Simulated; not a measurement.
**Geometry relaxation, with input and output: Al3Cu (part 1 of 2)**

Al3Cu (P4/mmm, 4 atoms in the cell), computed with DFT PBEsol, scalar-relativistic, plane waves, PAW, no spin polarisation.

The structure derives from a Materials Project entry. It belongs to a series of runs on one base structure; here: relaxed under PBEsol. Figures and captions count atoms from 1; the log counts them from 0 in places.

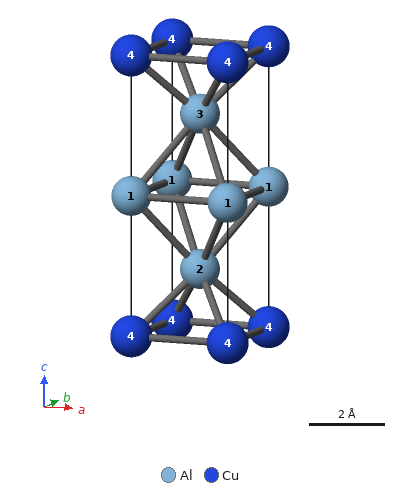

Figure 1. The input geometry (ball-and-stick view of the cell of the calculation, seen slightly off an axis; atoms are numbered from 1 in the order of the input). Near neighbours in the crystal (not all of them lie inside the picture): Al has 12 Al at 2.81 to 2.90 Å; Al has 8 Al at 2.81 to 2.90 Å and 4 Cu at 2.62 Å; Cu has 8 Al at 2.62 Å and 4 Cu at 2.81 Å.

## Input
```yaml
crystal:
  lattice:
    - [2.809597762, 0.0, 0.0]
    - [0.0, 2.809597762, 0.0]
    - [0.0, 0.0, 7.6446201168]
  atoms:
    - { symbol: Al, position: [0.0, 0.0, 0.5] }
    - { symbol: Al, position: [0.5, 0.5, 0.2234703075] }
    - { symbol: Al, position: [0.5, 0.5, 0.7765296925] }
    - { symbol: Cu, position: [0.0, 0.0, 0.0] }
basis:
  ecutwfc: 420
kpoints:
  mp_grid: { grid: [16, 16, 6] }
hamiltonian:
  xc: pbesol
scf:
  occupations: { method: fermi_dirac, width: 0.15 }
output:
  forces: true
  stress: true
  eigenvalues: true
  write_density: true
  write_potential: true
  elf: true
  volumetric_format: npy
relax:
  adjacent_minimum: "off"
  f_tol: 0.001
  max_steps: 60
  cell: { stress_tol: 0.01 }
```

Machine: 1 thread of Intel Xeon (Sapphire Rapids), 32 GiB of memory available, shared host.

Run as:
```bash
dft run input.yaml --threads 1 --pin off --max-ram 3072MiB --backend cpu --events-out ev --progress --plain --runs-dir out
```

## The program's output
```
Engine: dft, x86_64-unknown-linux-gnu
Pseudopotentials: kind: paw
Pseudopotential: Al, paw, valence charge 3, recommended cutoff 420 eV (normal), Al.paw
Pseudopotential: Cu, paw, valence charge 19, recommended cutoff 420 eV (normal), Cu.paw
Functional definition: PBEsol
  exchange = pbesol_x
  correlation = pbesol_c
Crystal: 4 atoms, lattice volume = 60.345 Å³
Basis set: ecut = 420 eV, 1205 PW (Γ), exchange–correlation on 40×40×108 points (8 copies of the dense FFT grid, shifted against one another)
Bands: 18, of which v1, the nominal top of the filled ones, is band 14 counted from 1 (13 counted from 0)
Symmetry: 16 space group operations
Space group: P4/mmm (ITA 123), of the structure as read, at distance tolerance 3.9e-5 Å
k-points: 180 of 1536
Non-local potential: Al, projectors of the file, l = 0: 2, l = 1: 2, l = 2: 1
Non-local potential: Cu, projectors of the file, l = 0: 3, l = 1: 2, l = 2: 3, l = 3: 1
PAW form: soft (Blöchl's): semilocal exchange-correlation on the pseudo side does not see the compensation charge
PAW frozen core: Al, regenerated for the run's functional, and the local potential with it (the file was generated under x = pbe(κ = 0.804, μ = 0.2195149727645171), c = pbe(β = 0.06672455060314922))
PAW frozen core: Cu, regenerated for the run's functional, and the local potential with it (the file was generated under x = pbe(κ = 0.804, μ = 0.2195149727645171), c = pbe(β = 0.06672455060314922))
PAW one-centre angular grid: Al, 110 points (default); XC on 64 Gauss nodes
PAW one-centre angular grid: Cu, 590 points (default); XC on 64 Gauss nodes
Initial density: superposition of atomic densities (neutral atoms: chi_scale 0, normalization atom), corrected by the library's trained network
Initial wavefunctions: pseudopotential atomic-orbital guess
Functional: x = pbesol(κ = 0.804, μ = 0.12345679012345678), c = pbesol(β = 0.046)
SCF iter   1: F=—  HF=-8162.835956 eV  |F-HF|=—  |Δ(HF+E_count)|=         —  Δρ=8.08e-3  dr2=2.71e-2  ethr=1.77e-3  ⟨swp⟩=6.2  Hψ=37923  notcnv=0  defer=29
automatic band count: the SCF goes on with 22 bands, as 18 were too few: the levels above may hold too much charge
preconditioner: auto → Kerker (q_TF=auto, 2.401 Å⁻¹)  [metal: Δε(μ)=0.006 eV  Ē_g=9.148 eV  σ=0.150 eV  W_gap=0.01  n_scr=16 (ndim 8)  ℏωp=21.4 eV  f_vac=0.000  D(μ)=1.45/eV (n_scr^D=4)]
SCF iter   2: F=—  HF=-8162.830737 eV  |F-HF|=—  |Δ(HF+E_count)|=   5.22e-3  Δρ=1.16e-3  dr2=5.85e-3  ethr=9.67e-5  ⟨swp⟩=2.2  Hψ=6729  notcnv=0  defer=28
SCF iter   3: F=—  HF=-8162.830234 eV  |F-HF|=—  |Δ(HF+E_count)|=   5.03e-4  Δρ=9.88e-4  dr2=2.55e-3  ethr=2.09e-5  ⟨swp⟩=1.0  Hψ=3810  notcnv=0  defer=28
SCF iter   4: F=—  HF=-8162.829843 eV  |F-HF|=—  |Δ(HF+E_count)|=   3.91e-4  Δρ=2.99e-4  dr2=1.11e-4  ethr=9.10e-6  ⟨swp⟩=1.4  Hψ=3904  notcnv=0  defer=28
SCF iter   5: F=—  HF=-8162.829829 eV  |F-HF|=—  |Δ(HF+E_count)|=   1.37e-5  Δρ=7.89e-5  dr2=1.67e-6  ethr=3.95e-7  ⟨swp⟩=1.5  Hψ=3924  notcnv=0  defer=28
SCF iter   6: F=—  HF=-8162.829914 eV  |F-HF|=—  |Δ(HF+E_count)|=   8.48e-5  Δρ=9.62e-6  dr2=4.18e-8  ethr=3.57e-10  ⟨swp⟩=8.9  Hψ=25884  notcnv=0
SCF iter   7: F=-8162.829914 eV  HF=-8162.829914 eV  |F-HF|=1.12e-8  |Δ(HF+E_count)|=   3.23e-8  Δρ=3.99e-6  dr2=8.64e-9  ethr=1.49e-10  ⟨swp⟩=6.7  Hψ=17597  notcnv=0
SCF 1 converged in 7 iterations: F = -8162.829914 eV  dr2 = 8.64e-9
  greatest PAW one-centre occupation: 1.000 electrons in one spin orbital (limit 2), on the Cu atom at site 3 (counted from 0), in its partial waves of l = 0
relax step   1: F+E_penalty+E_count = -8162.82991427 eV  Δ(F+E_penalty+E_count) = +0.000e0 eV  max|allowed force component| = 1.418e-1 eV/Å  Δτ_max = 0.0000 Å  P = -2.746 GPa  Ω = 60.345 Å³  (7 SCF iters, dr2 threshold 1.00e-7 eV, accepted)
Crystal: 4 atoms, lattice volume = 58.744 Å³
Basis set: ecut = 420 eV, 1189 PW (Γ), exchange–correlation on 40×40×108 points (8 copies of the dense FFT grid, shifted against one another)
Bands: 22, of which v1, the nominal top of the filled ones, is band 14 counted from 1 (13 counted from 0)
Initial density: handed on by an earlier stage of this run
Initial wavefunctions: those handed on with the density
iter 1 solved again at ethr=2.44e-4 eV; its pass at ethr=3.10e-3 eV (dr2=6.83e-2 eV) is discarded
SCF iter   1: F=—  HF=-8162.853578 eV  |F-HF|=—  |Δ(HF+E_count)|=         —  Δρ=1.01e-2  dr2=6.85e-2  ethr=2.44e-4  ⟨swp⟩=1.2  Hψ=22718  notcnv=0
preconditioner: auto → Kerker (q_TF=auto, 2.411 Å⁻¹)  [metal: Δε(μ)=0.010 eV  Ē_g=9.270 eV  σ=0.150 eV  W_gap=0.02  n_scr=16 (ndim 8)  ℏωp=21.7 eV  f_vac=0.000  D(μ)=1.46/eV (n_scr^D=4)]
SCF iter   2: F=—  HF=-8162.846793 eV  |F-HF|=—  |Δ(HF+E_count)|=   6.79e-3  Δρ=1.84e-3  dr2=8.70e-3  ethr=2.44e-4  ⟨swp⟩=1.0  Hψ=3971  notcnv=0
SCF iter   3: F=—  HF=-8162.845429 eV  |F-HF|=—  |Δ(HF+E_count)|=   1.36e-3  Δρ=1.51e-3  dr2=4.03e-3  ethr=3.11e-5  ⟨swp⟩=1.0  Hψ=3960  notcnv=0
SCF iter   4: F=—  HF=-8162.845005 eV  |F-HF|=—  |Δ(HF+E_count)|=   4.24e-4  Δρ=2.73e-4  dr2=1.95e-4  ethr=1.44e-5  ⟨swp⟩=1.0  Hψ=3968  notcnv=0
SCF iter   5: F=—  HF=-8162.845116 eV  |F-HF|=—  |Δ(HF+E_count)|=   1.10e-4  Δρ=4.79e-5  dr2=3.15e-6  ethr=6.98e-7  ⟨swp⟩=1.3  Hψ=4071  notcnv=0
SCF iter   6: F=—  HF=-8162.845117 eV  |F-HF|=—  |Δ(HF+E_count)|=   1.43e-6  Δρ=2.24e-5  dr2=4.05e-7  ethr=1.43e-9  ⟨swp⟩=9.7  Hψ=27385  notcnv=0
SCF iter   7: F=-8162.845117 eV  HF=-8162.845117 eV  |F-HF|=4.16e-9  |Δ(HF+E_count)|=   2.85e-8  Δρ=3.19e-6  dr2=8.00e-9  ethr=1.43e-9  ⟨swp⟩=6.4  Hψ=17341  notcnv=0
SCF 2 converged in 7 iterations: F = -8162.845117 eV  dr2 = 8.00e-9
relax step   2: F+E_penalty+E_count = -8162.84511721 eV  Δ(F+E_penalty+E_count) = -1.520e-2 eV  max|allowed force component| = 1.025e-1 eV/Å  Δτ_max = 0.0010 Å  P = -0.147 GPa  Ω = 58.744 Å³  energy of the carried Pulay correction = +6.573e-4 eV  (7 SCF iters, dr2 threshold 4.00e-7 eV, accepted)
Crystal: 4 atoms, lattice volume = 58.740 Å³
iter 1 solved again at ethr=1.20e-5 eV; its pass at ethr=3.10e-3 eV (dr2=3.35e-3 eV) is discarded
SCF iter   1: F=—  HF=-8162.847215 eV  |F-HF|=—  |Δ(HF+E_count)|=         —  Δρ=8.82e-4  dr2=3.39e-3  ethr=1.20e-5  ⟨swp⟩=1.1  Hψ=19652  notcnv=0
preconditioner: auto → Kerker (q_TF=auto, 2.411 Å⁻¹)  [metal: Δε(μ)=0.004 eV  Ē_g=9.397 eV  σ=0.150 eV  W_gap=0.01  n_scr=16 (ndim 8)  ℏωp=21.7 eV  f_vac=0.000  D(μ)=1.42/eV (n_scr^D=4)]
SCF iter   2: F=—  HF=-8162.846937 eV  |F-HF|=—  |Δ(HF+E_count)|=   2.78e-4  Δρ=5.47e-4  dr2=1.74e-3  ethr=1.20e-5  ⟨swp⟩=1.0  Hψ=3960  notcnv=0
SCF iter   3: F=—  HF=-8162.846714 eV  |F-HF|=—  |Δ(HF+E_count)|=   2.23e-4  Δρ=4.04e-4  dr2=5.86e-5  ethr=6.21e-6  ⟨swp⟩=1.3  Hψ=4034  notcnv=0
SCF iter   4: F=—  HF=-8162.846794 eV  |F-HF|=—  |Δ(HF+E_count)|=   7.94e-5  Δρ=1.09e-4  dr2=8.37e-6  ethr=2.09e-7  ⟨swp⟩=2.5  Hψ=6420  notcnv=0
iter 5 did not close the SCF: its close was put off for the readings that it lacked (scf_convergence_deferred on its scf_iter line)
SCF iter   5: F=-8162.846793 eV  HF=-8162.846793 eV  |F-HF|=1.41e-7  |Δ(HF+E_count)|=   1.08e-6  Δρ=1.48e-5  dr2=1.98e-7  ethr=2.99e-8  ⟨swp⟩=1.0  Hψ=3963  notcnv=0
SCF iter   6: F=-8162.846793 eV  HF=-8162.846793 eV  |F-HF|=1.02e-8  |Δ(HF+E_count)|=   1.42e-8  Δρ=4.44e-6  dr2=1.50e-8  ethr=7.09e-10  ⟨swp⟩=5.5  Hψ=21494  notcnv=0
SCF 3 converged in 6 iterations: F = -8162.846793 eV  dr2 = 1.50e-8
relax step   3: F+E_penalty+E_count = -8162.84679262 eV  Δ(F+E_penalty+E_count) = -1.675e-3 eV  max|allowed force component| = 1.098e-2 eV/Å  Δτ_max = 0.0150 Å  P = +0.018 GPa  Ω = 58.740 Å³  energy of the carried Pulay correction = +6.588e-4 eV  (6 SCF iters, dr2 threshold 4.00e-7 eV, accepted)
Crystal: 4 atoms, lattice volume = 58.761 Å³
iter 1 solved again at ethr=2.64e-7 eV; its pass at ethr=3.10e-3 eV (dr2=7.39e-5 eV) is discarded
SCF iter   1: F=—  HF=-8162.846735 eV  |F-HF|=—  |Δ(HF+E_count)|=         —  Δρ=1.35e-4  dr2=7.23e-5  ethr=2.64e-7  ⟨swp⟩=2.4  Hψ=20740  notcnv=0
preconditioner: auto → Kerker (q_TF=auto, 2.411 Å⁻¹)  [metal: Δε(μ)=0.004 eV  Ē_g=9.388 eV  σ=0.150 eV  W_gap=0.01  n_scr=16 (ndim 8)  ℏωp=21.7 eV  f_vac=0.000  D(μ)=1.42/eV (n_scr^D=4)]
SCF iter   2: F=—  HF=-8162.846838 eV  |F-HF|=—  |Δ(HF+E_count)|=   1.04e-4  Δρ=7.68e-5  dr2=3.12e-5  ethr=2.58e-7  ⟨swp⟩=1.0  Hψ=3960  notcnv=0
SCF iter   3: F=—  HF=-8162.846830 eV  |F-HF|=—  |Δ(HF+E_count)|=   7.82e-6  Δρ=8.24e-5  dr2=3.87e-6  ethr=1.11e-7  ⟨swp⟩=1.4  Hψ=4241  notcnv=0
SCF iter   4: F=—  HF=-8162.846830 eV  |F-HF|=—  |Δ(HF+E_count)|=   4.45e-7  Δρ=1.01e-5  dr2=5.50e-8  ethr=1.38e-8  ⟨swp⟩=2.2  Hψ=5368  notcnv=0
iter 5 did not close the SCF: its close was put off for the readings that it lacked (scf_convergence_deferred on its scf_iter line)
SCF iter   5: F=-8162.846830 eV  HF=-8162.846830 eV  |F-HF|=3.77e-9  |Δ(HF+E_count)|=   1.25e-8  Δρ=2.32e-6  dr2=1.95e-9  ethr=1.96e-10  ⟨swp⟩=2.0  Hψ=6102  notcnv=0
SCF iter   6: F=-8162.846830 eV  HF=-8162.846830 eV  |F-HF|=2.18e-10  |Δ(HF+E_count)|=   1.81e-9  Δρ=4.91e-7  dr2=2.38e-10  ethr=6.98e-12  ⟨swp⟩=4.0  Hψ=17811  notcnv=0
SCF 4 converged in 6 iterations: F = -8162.846830 eV  dr2 = 2.38e-10
relax step   4: F+E_penalty+E_count = -8162.84682997 eV  Δ(F+E_penalty+E_count) = -3.734e-5 eV  max|allowed force component| = 4.564e-5 eV/Å  Δτ_max = 0.0020 Å  P = +0.002 GPa  Ω = 58.761 Å³  energy of the carried Pulay correction = +6.500e-4 eV  (6 SCF iters, dr2 threshold 1.68e-8 eV, accepted)
Initial wavefunctions: pseudopotential atomic-orbital guess (no wavefunctions were taken with the density)
iter 1 solved again at ethr=4.50e-7 eV; its pass at ethr=3.10e-3 eV (dr2=1.26e-4 eV) is discarded
SCF iter   1: F=—  HF=-8162.846141 eV  |F-HF|=—  |Δ(HF+E_count)|=         —  Δρ=3.40e-5  dr2=7.24e-8  ethr=4.50e-7  ⟨swp⟩=2.3  Hψ=28095  notcnv=0
eigensolver tolerance schedule: the retry pair's looser diagonalisation over-reported the residual by 1738.40 of it (diagonalisation noise at 0.34 of the residual, at the tolerance the schedule requests for it); recorded, not acted on — ethr = c·dr2/N_el stays at c = 1.0e-1
preconditioner: auto → Kerker (q_TF=auto, 2.411 Å⁻¹)  [metal: Δε(μ)=0.005 eV  Ē_g=9.386 eV  σ=0.150 eV  W_gap=0.01  n_scr=16 (ndim 8)  ℏωp=21.7 eV  f_vac=0.000  D(μ)=1.42/eV (n_scr^D=4)]
SCF iter   2: F=—  HF=-8162.846246 eV  |F-HF|=—  |Δ(HF+E_count)|=   1.05e-4  Δρ=1.79e-5  dr2=5.57e-8  ethr=2.59e-10  ⟨swp⟩=2.0  Hψ=6621  notcnv=0
SCF iter   3: F=—  HF=-8162.846246 eV  |F-HF|=—  |Δ(HF+E_count)|=   1.34e-8  Δρ=6.60e-6  dr2=5.08e-9  ethr=1.99e-10  ⟨swp⟩=1.0  Hψ=3960  notcnv=0
SCF iter   4: F=—  HF=-8162.846246 eV  |F-HF|=—  |Δ(HF+E_count)|=  7.70e-10  Δρ=4.02e-7  dr2=1.51e-10  ethr=1.81e-11  ⟨swp⟩=2.5  Hψ=6391  notcnv=0
SCF iter   5: F=—  HF=-8162.846246 eV  |F-HF|=—  |Δ(HF+E_count)|=  8.19e-11  Δρ=2.25e-7  dr2=6.77e-12  ethr=1.00e-12  ⟨swp⟩=2.6  Hψ=6261  notcnv=0
SCF iter   6: F=-8162.846246 eV  HF=-8162.846246 eV  |F-HF|=4.55e-12  |Δ(HF+E_count)|=  9.09e-13  Δρ=2.12e-8  dr2=3.68e-13  ethr=1.00e-12  ⟨swp⟩=4.3  Hψ=12606  notcnv=0
SCF 5 converged in 6 iterations: F = -8162.846246 eV  dr2 = 3.68e-13
relax step   5: F+E_penalty+E_count = -8162.84624568 eV  Δ(F+E_penalty+E_count) = +5.843e-4 eV  max|allowed force component| = 4.558e-5 eV/Å  Δτ_max = 0.0000 Å  P = -0.011 GPa  Ω = 58.761 Å³  stress off target by 1.57e-2 GPa  SCF on the basis re-selected at this cell (its energy is not comparable with the rows above)  (6 SCF iters)
basis re-selected at this cell: Δ(F+E_penalty+E_count) = +5.843e-4 eV, ΔP = -0.013 GPa vs the last step (what re-selecting the basis moved, of the pressure what is left beyond the Pulay correction that the steps carried, after the strain that the cell walked since its last selection, with what the two solves' SCF thresholds leave and, on support functions, any second-order correction that the steps lacked; it is no measure of the basis error at this ecutwfc). This SCF's stress stands 1.57e-2 GPa from its target on what of the cell is left free (relax.cell.stress_tol is 1.00e-2 GPa) and its largest allowed force component is 4.56e-5 eV/Å (relax.f_tol is 1.00e-3 eV/Å): not within both, so this SCF does not close the relaxation
Crystal: 4 atoms, lattice volume = 58.754 Å³
iter 1 solved again at ethr=5.15e-9 eV; its pass at ethr=3.10e-3 eV (dr2=1.44e-6 eV) is discarded
SCF iter   1: F=—  HF=-8162.846144 eV  |F-HF|=—  |Δ(HF+E_count)|=         —  Δρ=4.31e-5  dr2=1.46e-6  ethr=5.15e-9  ⟨swp⟩=1.0  Hψ=18523  notcnv=0
preconditioner: auto → Kerker (q_TF=auto, 2.411 Å⁻¹)  [metal: Δε(μ)=0.005 eV  Ē_g=9.386 eV  σ=0.150 eV  W_gap=0.01  n_scr=16 (ndim 8)  ℏωp=21.7 eV  f_vac=0.000  D(μ)=1.43/eV (n_scr^D=4)]
SCF iter   2: F=—  HF=-8162.846249 eV  |F-HF|=—  |Δ(HF+E_count)|=   1.05e-4  Δρ=7.79e-6  dr2=2.17e-7  ethr=5.15e-9  ⟨swp⟩=2.0  Hψ=5778  notcnv=0
SCF iter   3: F=—  HF=-8162.846249 eV  |F-HF|=—  |Δ(HF+E_count)|=   3.11e-8  Δρ=7.06e-6  dr2=1.04e-7  ethr=7.74e-10  ⟨swp⟩=1.0  Hψ=3960  notcnv=0
SCF iter   4: F=—  HF=-8162.846249 eV  |F-HF|=—  |Δ(HF+E_count)|=   1.10e-8  Δρ=1.64e-6  dr2=4.84e-9  ethr=3.73e-10  ⟨swp⟩=1.1  Hψ=3974  notcnv=0
iter 5 did not close the SCF: its close was put off for the readings that it lacked (scf_convergence_deferred on its scf_iter line)
SCF iter   5: F=-8162.846249 eV  HF=-8162.846249 eV  |F-HF|=1.82e-12  |Δ(HF+E_count)|=  2.44e-10  Δρ=3.14e-7  dr2=6.87e-11  ethr=1.73e-11  ⟨swp⟩=1.4  Hψ=4048  notcnv=0
SCF iter   6: F=-8162.846249 eV  HF=-8162.846249 eV  |F-HF|=4.55e-12  |Δ(HF+E_count)|=  5.46e-11  Δρ=7.31e-8  dr2=1.07e-11  ethr=1.00e-12  ⟨swp⟩=3.9  Hψ=16017  notcnv=0
SCF 6 converged in 6 iterations: F = -8162.846249 eV  dr2 = 1.07e-11
relax step   6: F+E_penalty+E_count = -8162.84624877 eV  Δ(F+E_penalty+E_count) = -3.093e-6 eV  max|allowed force component| = 7.135e-6 eV/Å  Δτ_max = 0.0000 Å  P = +0.001 GPa  Ω = 58.754 Å³  energy of the carried Pulay correction = +2.821e-6 eV  (6 SCF iters, dr2 threshold 6.17e-10 eV, accepted)
iter 1 solved again at ethr=4.37e-7 eV; its pass at ethr=3.10e-3 eV (dr2=1.22e-4 eV) is discarded
SCF iter   1: F=—  HF=-8162.846142 eV  |F-HF|=—  |Δ(HF+E_count)|=         —  Δρ=1.24e-6  dr2=8.12e-10  ethr=4.37e-7  ⟨swp⟩=2.3  Hψ=28107  notcnv=0
eigensolver tolerance schedule: the retry pair's looser diagonalisation over-reported the residual by 150891.50 of it (diagonalisation noise at an unbounded share of the residual, at the tolerance the schedule requests for it); recorded, not acted on — ethr = c·dr2/N_el stays at c = 1.0e-1
preconditioner: auto → Kerker (q_TF=auto, 2.411 Å⁻¹)  [metal: Δε(μ)=0.005 eV  Ē_g=9.387 eV  σ=0.150 eV  W_gap=0.01  n_scr=16 (ndim 8)  ℏωp=21.7 eV  f_vac=0.000  D(μ)=1.43/eV (n_scr^D=4)]
SCF iter   2: F=—  HF=-8162.846246 eV  |F-HF|=—  |Δ(HF+E_count)|=   1.05e-4  Δρ=5.19e-7  dr2=7.78e-11  ethr=2.90e-12  ⟨swp⟩=3.1  Hψ=9180  notcnv=0
SCF iter   3: F=—  HF=-8162.846246 eV  |F-HF|=—  |Δ(HF+E_count)|=  1.09e-11  Δρ=3.49e-7  dr2=3.75e-11  ethr=1.00e-12  ⟨swp⟩=1.0  Hψ=3960  notcnv=0
SCF iter   4: F=—  HF=-8162.846246 eV  |F-HF|=—  |Δ(HF+E_count)|=  6.37e-12  Δρ=1.37e-7  dr2=8.61e-12  ethr=1.00e-12  ⟨swp⟩=1.0  Hψ=3960  notcnv=0
iter 5 did not close the SCF: its close was put off for the readings that it lacked (scf_convergence_deferred on its scf_iter line)
SCF iter   5: F=-8162.846246 eV  HF=-8162.846246 eV  |F-HF|=6.37e-12  |Δ(HF+E_count)|=    0.00e0  Δρ=4.13e-8  dr2=1.11e-12  ethr=1.00e-12  ⟨swp⟩=1.0  Hψ=3960  notcnv=0
iter 6 did not close the SCF: its close was put off for the readings that it lacked (scf_convergence_deferred on its scf_iter line)
SCF iter   6: F=-8162.846246 eV  HF=-8162.846246 eV  |F-HF|=2.73e-12  |Δ(HF+E_count)|=  9.09e-13  Δρ=1.73e-8  dr2=1.47e-13  ethr=1.00e-12  ⟨swp⟩=1.0  Hψ=3960  notcnv=0
iter 7 did not close the SCF: its close was put off for the readings that it lacked (scf_convergence_deferred on its scf_iter line)
SCF iter   7: F=-8162.846246 eV  HF=-8162.846246 eV  |F-HF|=5.46e-12  |Δ(HF+E_count)|=  3.64e-12  Δρ=8.46e-9  dr2=3.34e-14  ethr=1.00e-12  ⟨swp⟩=1.0  Hψ=3960  notcnv=0
iter 8 did not close the SCF: its close was put off for the readings that it lacked (scf_convergence_deferred on its scf_iter line)
SCF iter   8: F=-8162.846246 eV  HF=-8162.846246 eV  |F-HF|=2.73e-12  |Δ(HF+E_count)|=  3.64e-12  Δρ=4.84e-9  dr2=1.14e-14  ethr=1.00e-12  ⟨swp⟩=1.0  Hψ=3960  notcnv=0
SCF iter   9: F=-8162.846246 eV  HF=-8162.846246 eV  |F-HF|=1.82e-12  |Δ(HF+E_count)|=  3.64e-12  Δρ=1.53e-9  dr2=1.22e-15  ethr=1.00e-12  ⟨swp⟩=2.0  Hψ=10317  notcnv=0
SCF 7 converged in 9 iterations: F = -8162.846246 eV  dr2 = 1.22e-15
relax step   7: F+E_penalty+E_count = -8162.84624639 eV  Δ(F+E_penalty+E_count) = +2.382e-6 eV  max|allowed force component| = 5.301e-6 eV/Å  Δτ_max = 0.0000 Å  P = +0.001 GPa  Ω = 58.754 Å³  stress off target by 6.16e-4 GPa  SCF on the basis re-selected at this cell (its energy is not comparable with the rows above)  (9 SCF iters)
```
